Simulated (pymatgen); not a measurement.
# X-ray and neutron powder patterns of Sr₆Mg₂₃

Sr₆Mg₂₃, cubic, space group Fm3̄m (No. 225); a = 14.914 Å. Both patterns were computed from this one structure by kinematic theory, for Cu Kα₁ radiation (1.5406 Å) and neutrons of 2.52 Å (nuclear scattering alone). The axis Q = 4π sin θ/λ doesn’t depend on the wavelength, so lines of the same planes stand at the same place.

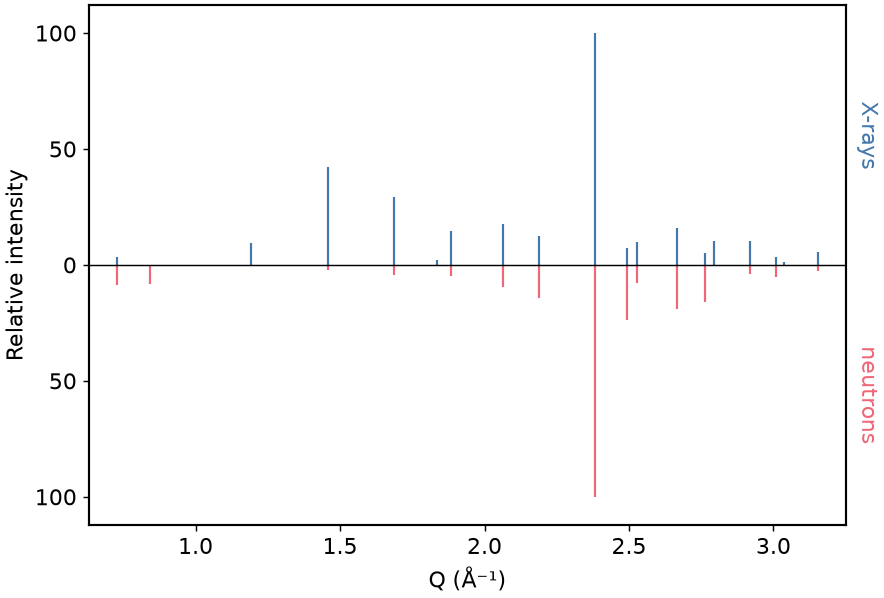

(440), at d = 2.636 Å, is the strongest line with both in the range shown. (222) goes from 42 % with X-rays to 2 % with neutrons. X-rays scatter from electrons, so Sr with 38 of them outweighs Mg with 12, and the atoms' scattering falls off towards high Q. Neutrons scatter from nuclei, without such a fall-off, and with scattering lengths that have nothing to do with the number of electrons: 7.0 fm for Sr and 5.4 fm for Mg. The X-ray pattern was computed with the atoms at rest, the neutron pattern with B factors of 0.9 to 1.3 Å². Both patterns are scaled to their strongest line in the range shown; lines under about 2 % are missing.

Measured cost of the runs behind these results (pymatgen, Sr6Mg23), all on 1 thread of Arm Neoverse V1, shared host:

| run | wall time |
| --- | --- |
| X-ray powder pattern | 1.6 s |
| neutron powder pattern | 1.6 s |
